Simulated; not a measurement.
# Neighbours in HBr, shell by shell

HBr, tetragonal, space group I4/mmm (No. 139), with a = 5.235 Å and c = 3.354 Å. Cell and atoms were relaxed with PBE with D3(BJ) dispersion.

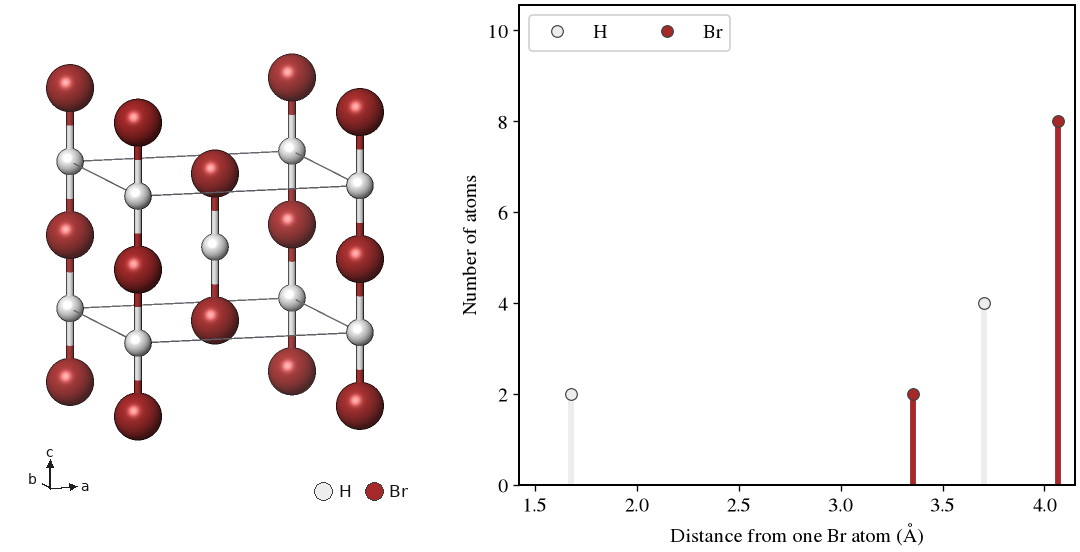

Counting outward from one Br, the atoms come in shells: 2 H at 1.68 Å, 2 Br at 3.35 Å, 4 H at 3.70 Å and 8 Br at 4.06 Å. These are the distances at which a pair distribution function of the crystal peaks. The nearest other Br atoms lie 3.35 Å away, 2.00 times as far as the first shell.

| distance (Å) | element | atoms |
| --- | --- | --- |
| 1.677 | H | 2 |
| 3.354 | Br | 2 |
| 3.702 | H | 4 |
| 4.064 | Br | 8 |

Cost of the run (cell relaxation, PBE+D3(BJ), HBr, 2 atoms, k-mesh 8×8×8, cutoff 420 eV): 6.3 s of wall time on 4 threads of Arm Neoverse V2, shared host.
